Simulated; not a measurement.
## Field-gradient calculation of CdTe

CdTe (P6₃mc, 4 atoms in the cell), computed with DFT, PBE, plane waves, PAW, no spin polarisation.

The structure derives from a Materials Project entry.

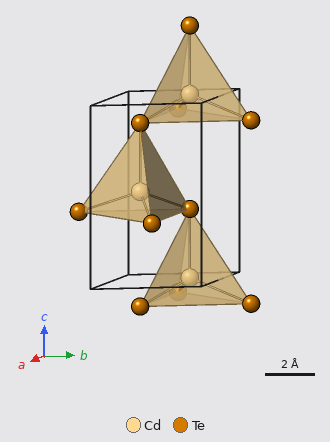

Figure 1. The input geometry (polyhedral view of the cell of the calculation, seen slightly off an axis; polyhedra are completed across the faces of the cell).

## Input file
```yaml
crystal:
  lattice:
    - [4.6332671542, 0.0, 0.0]
    - [-2.3166335771, 4.012527058, 0.0]
    - [0.0, 0.0, 7.60243218]
  atoms:
    - { symbol: Cd, position: [0.3333333333, 0.6666666667, 0.00036456] }
    - { symbol: Cd, position: [0.6666666667, 0.3333333333, 0.50036456] }
    - { symbol: Te, position: [0.3333333333, 0.6666666667, 0.37463544] }
    - { symbol: Te, position: [0.6666666667, 0.3333333333, 0.87463544] }
kpoints:
  mp_grid: { grid: [7, 7, 4] }
scf:
  occupations: { method: methfessel_paxton, width: 0.1 }
hamiltonian:
  xc: pbe
  pseudopotentials: { kind: paw, frozen_core: stored }
output:
  forces: true
  stress: true
  populations: true
  efg: {}
basis:
  ecutwfc: "58.8 Ry"
```

Run as:
```bash
dft run input.yaml --threads 1 --pin off --max-ram 3072MiB --backend cpu --events-out ev --progress --plain --runs-dir out
```

## What the program printed
```
Cd, Te: output.efg is read without spin–orbit coupling, which moves field gradients at and beside such atoms by some per cent and up to a factor of two; PAW files take it under magnetization.noncollinear and magnetization.spin_orbit
Engine: dft, x86_64-unknown-linux-gnu
Pseudopotentials: kind: paw
Pseudopotential: Cd, paw, valence charge 20, recommended cutoff 420 eV (normal), Cd.paw
Pseudopotential: Te, paw, valence charge 16, recommended cutoff 420 eV (normal), Te.paw
Functional definition: PBE
  parameter kappa = 0.804
  parameter beta = 0.06672455060314922
  exchange = pbe_x(kappa = kappa, mu = beta*pi^2/3)
  correlation = pbe_c(beta = beta)
Crystal: 4 atoms, lattice volume = 141.338 Å³
Basis set: ecut = 800.0147556320471 eV, 7319 PW (Γ), exchange–correlation on 90×90×144 points (8 copies of the dense FFT grid, shifted against one another)
Bands: 44, of which v1, the nominal top of the filled ones, is band 36 counted from 1 (35 counted from 0)
Symmetry: 12 space group operations
Space group: P63mc (ITA 186), of the structure as read, at distance tolerance 5.2e-5 Å
k-points: 24 of 196 (time reversal used)
Non-local potential: Cd, projectors of the file, l = 0: 3, l = 1: 2, l = 2: 2, l = 3: 1
Non-local potential: Te, projectors of the file, l = 0: 2, l = 1: 2, l = 2: 2, l = 3: 2
PAW form: soft (Blöchl's): semilocal exchange-correlation on the pseudo side does not see the compensation charge
PAW one-centre angular grid: Cd, 590 points (default); XC on 64 Gauss nodes
PAW one-centre angular grid: Te, 590 points (default); XC on 64 Gauss nodes
Initial density: superposition of atomic densities (neutral atoms: chi_scale 0, normalization atom), corrected by the library's trained network
Initial wavefunctions: pseudopotential atomic-orbital guess
Functional: x = pbe(κ = 0.804, μ = 0.2195149727645171), c = pbe(β = 0.06672455060314922)
SCF iter   1: F=—  HF=-30470.658534 eV  |F-HF|=—  |Δ(HF+E_count)|=         —  Δρ=1.33e-3  dr2=5.86e-3  ethr=1.77e-3  ⟨swp⟩=7.6  Hψ=4331  notcnv=0
preconditioner: auto → Resta (q_TF=auto, 2.438 Å⁻¹)  ε∞=3.8  [insulator: Δε(μ)=0.669 eV  Ē_g=11.259 eV  σ=0.100 eV  W_gap=1.00  n_scr=34 (ndim 8)  ℏωp=18.7 eV  f_vac=0.199  D(μ)=-0.00/eV (n_scr^D=0)  ε∞_Penn≈3.8]
SCF iter   2: F=—  HF=-30470.657876 eV  |F-HF|=—  |Δ(HF+E_count)|=   6.58e-4  S|Δr|=    0.00e0  Δρ=8.27e-4  dr2=2.19e-3  ethr=8.15e-6  ⟨swp⟩=2.0  Hψ=1682  notcnv=0
SCF iter   3: F=—  HF=-30470.657712 eV  |F-HF|=—  |Δ(HF+E_count)|=   1.64e-4  S|Δr|=    0.00e0  Δρ=4.03e-4  dr2=2.15e-4  ethr=3.04e-6  ⟨swp⟩=2.0  Hψ=1424  notcnv=0
SCF iter   4: F=—  HF=-30470.657661 eV  |F-HF|=—  |Δ(HF+E_count)|=   5.10e-5  S|Δr|=    0.00e0  Δρ=1.25e-4  dr2=3.78e-5  ethr=2.98e-7  ⟨swp⟩=3.0  Hψ=1946  notcnv=0
SCF iter   5: F=—  HF=-30470.657682 eV  |F-HF|=—  |Δ(HF+E_count)|=   2.07e-5  S|Δr|=    0.00e0  Δρ=6.72e-5  dr2=7.84e-6  ethr=5.25e-8  ⟨swp⟩=2.5  Hψ=1548  notcnv=0
SCF iter   6: F=—  HF=-30470.657689 eV  |F-HF|=—  |Δ(HF+E_count)|=   7.63e-6  S|Δr|=    0.00e0  Δρ=1.65e-5  dr2=7.88e-7  ethr=1.09e-8  ⟨swp⟩=2.0  Hψ=1424  notcnv=0
SCF iter   7: F=-30470.657690 eV  HF=-30470.657690 eV  |F-HF|=6.40e-8  |Δ(HF+E_count)|=   9.17e-7  S|Δr|=    0.00e0  Δρ=5.94e-6  dr2=5.90e-8  ethr=1.39e-10  ⟨swp⟩=9.2  Hψ=5414  notcnv=0
SCF 1 converged in 7 iterations: F = -30470.657690 eV  dr2 = 5.90e-8
  greatest PAW one-centre occupation: 1.000 electrons in one spin orbital (limit 2), on the Cd atom at site 1 (counted from 0), in its partial waves of l = 0
```

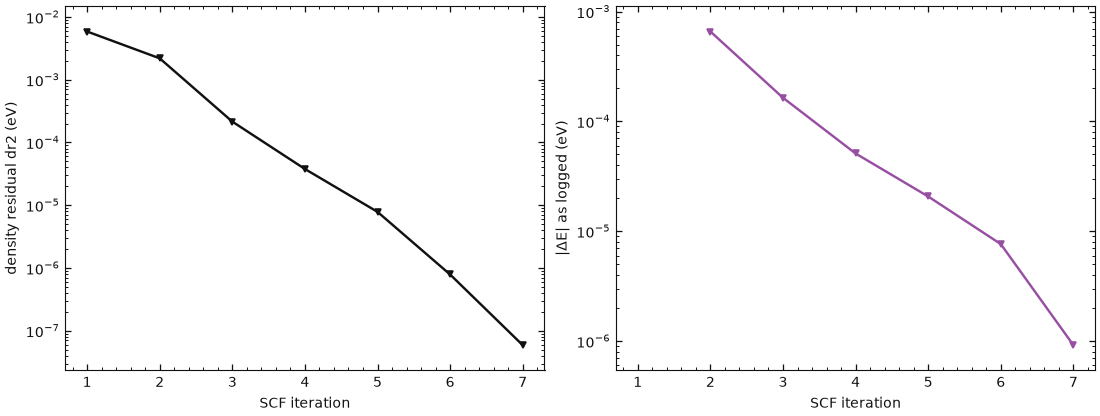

Figure 2. Convergence of the self-consistent field: density residual dr2 and size of the energy change against the SCF iteration. The residual falls at every step.

```
SCF converged after 7 iterations
Stability not checked: this state was not tested for a lower state beside it, because cold or Methfessel-Paxton smearing, or corrected tetrahedra, fill the levels in a way that the test cannot read (fill_not_monotonic; see scf.lower_state_search)
Free energy (F): -30470.657690 eV
Harris-Foulkes:  -30470.657690 eV  (|F-HF|=6.40e-8)
Internal energy: -30470.657690 eV  (E = F + TS)
E sigma→0 (E₀):  -30470.657690 eV
Entropy (-TS):   0.000000 eV (0.000 meV/atom)
Fermi energy:    7.309664 eV
Step filling:    the computed levels leave a gap of 0.6939 eV = 6.9 smearing widths at the electron count; against every level under it full and every level over it empty, smearing changes F+E_penalty+E_count by +2.23e-6 meV and its σ→0 estimate by -1.17e-5 meV
--- Per-component energies (eV) ---
  E_band       = -1610.359473
  E_kinetic    = 1370.493805
  E_local      = -11024.016400  (includes V_loc(G=0)·N_el)
  E_nonlocal   = -553.708088
  E_hartree    = 5544.774252
  E_xc         = -601.554278
  E_vxc        = -650.848739  (∫ρ·V_xc dr)
  E_paw        = -17492.061496  (= ΣΔE_a)
  E_vpaw       = -1841.832935  (= ΣTr[D̂ρ^β])
  E_aug_tail   = 0.000045  (compensation charges beyond the density's cutoff)
  E_ewald      = -7714.585530
  E_smearing   = 0.000000  (= −TS)
  E_closure    = 0.000000  (closes the sum)
  Σ components = -30470.657690   (vs F -30470.657690, Δ=0.00e0)
--- Forces (eV/Å), atoms counted from 1 ---
  atom   1  Cd     0.00000000    -0.00000000    -0.00037985
  atom   2  Cd    -0.00000000     0.00000000    -0.00037985
  atom   3  Te     0.00000000    -0.00000000     0.00038127
  atom   4  Te    -0.00000000     0.00000000     0.00038127
  max |Σ_I F_I| component: 2.83e-6 eV/Å
--- Stress (GPa, compression-positive) ---
        0.967514       0.000000      -0.000000
       -0.000000       0.967514       0.000000
       -0.000000       0.000000       0.964733
  P = ⅓ Tr σ = 0.9666 GPa (9.666 kbar)
--- PAW observables at the nuclei: V_zz in 10²¹ V/m², potentials from the cell's mean, atoms counted from 1 ---
  atom   1  Cd V_zz =    +0.083322   η = 0.0000   by run symmetry: allowed
            electrostatic potential = -7703.841840 V   contact ρ = none
  atom   2  Cd V_zz =    +0.083322   η = 0.0000   by run symmetry: allowed
            electrostatic potential = -7703.841840 V   contact ρ = none
  atom   3  Te V_zz =    +0.857954   η = 0.0000   by run symmetry: allowed
            electrostatic potential = -8645.948661 V   contact ρ = none
  atom   4  Te V_zz =    +0.857954   η = 0.0000   by run symmetry: allowed
            electrostatic potential = -8645.948661 V   contact ρ = none
--- Band table (eV; the first three rows and the last of 24) ---
  k-point 0: bands = ["-95.0978", "-95.0978", "-56.1583", "-56.1583", "-56.1583", "-56.1583", "-56.1581", "-56.1580", "-28.9981", "-28.9980", "-28.9960", "-28.9960", "-28.9959", "-28.9959", "-28.9897", "-28.9897", "-28.9894", "-28.9894", "-4.0284", "-3.6642", "-1.2160", "-1.2104", "-1.2104", "-1.1679", "-1.1679", "-0.9994", "-0.9994", "-0.9704", "-0.9704", "-0.6621", "2.7259", "6.2168", "6.2168", "6.8877", "6.9574", "6.9574", "7.6513", "8.5842", "11.5296", "11.5296", "11.7384", "12.6700", "12.6700", "14.2665"]
  k-point 1: bands = ["-95.0978", "-95.0978", "-56.1583", "-56.1583", "-56.1583", "-56.1583", "-56.1581", "-56.1581", "-28.9981", "-28.9980", "-28.9960", "-28.9960", "-28.9959", "-28.9959", "-28.9896", "-28.9896", "-28.9895", "-28.9895", "-3.9734", "-3.7148", "-1.2053", "-1.2053", "-1.1760", "-1.1753", "-1.1753", "-0.9942", "-0.9942", "-0.9737", "-0.9737", "-0.8061", "3.1856", "5.7061", "6.3138", "6.3138", "6.8353", "6.8353", "8.6136", "8.7025", "11.5194", "11.6419", "11.6419", "12.4186", "12.4186", "13.5900"]
  k-point 2: bands = ["-95.0978", "-95.0978", "-56.1583", "-56.1583", "-56.1583", "-56.1583", "-56.1581", "-56.1581", "-28.9980", "-28.9980", "-28.9959", "-28.9959", "-28.9959", "-28.9959", "-28.9895", "-28.9895", "-28.9895", "-28.9895", "-3.8420", "-3.8420", "-1.1914", "-1.1914", "-1.1914", "-1.1914", "-1.0378", "-1.0378", "-0.9831", "-0.9831", "-0.9831", "-0.9831", "4.3003", "4.3003", "6.5621", "6.5621", "6.5621", "6.5621", "8.9400", "8.9400", "11.9698", "11.9698", "11.9698", "11.9698", "12.1600", "12.1600"]
  k-point 23: bands = ["-95.0978", "-95.0978", "-56.1583", "-56.1583", "-56.1583", "-56.1583", "-56.1581", "-56.1581", "-28.9978", "-28.9978", "-28.9960", "-28.9960", "-28.9959", "-28.9959", "-28.9895", "-28.9895", "-28.9894", "-28.9894", "-3.5844", "-3.5844", "-1.1267", "-1.1267", "-1.1184", "-1.1184", "-1.0080", "-1.0080", "-0.9878", "-0.9878", "-0.5521", "-0.5521", "2.8965", "2.8965", "4.7619", "4.7619", "5.8327", "5.8327", "9.8307", "9.8307", "11.9469", "11.9469", "12.4577", "12.4577", "13.6940", "13.6940"]
--- Löwdin populations: 4 sites ---
  site symbol       q [e]
     0     Cd     18.8659
     1     Cd     18.8659
     2     Te     16.9217
     3     Te     16.9217
  spilling = 0.005898 (of n_electrons = 72.000000)
```

## Results in brief

- outcome: converged
- space group (tolerance 0.01 Å): P6₃mc (186)
- electrons treated: 72
- free energy: −30470.6577 eV
- Fermi energy: 7.310 eV
- pressure: 0.97 GPa
- field gradient V_zz (10²¹ V/m²): Cd 0.0833, Cd 0.0833, Te 0.86, Te 0.86
- largest force (length of the vector), held atoms and coordinates included: under 0.001 eV/Å
- hardware: 1 thread of Intel Xeon (Granite Rapids), 64 GiB of memory available, shared host
- wall time: 15 s
- peak memory: 0.7 GiB

Settings chosen away from the usual ones: basis.ecutwfc = "58.8 Ry", scf.occupations.method = "methfessel_paxton", scf.occupations.width = 0.1, magnetization = null. Warnings of the run: the field gradients leave out spin–orbit coupling.
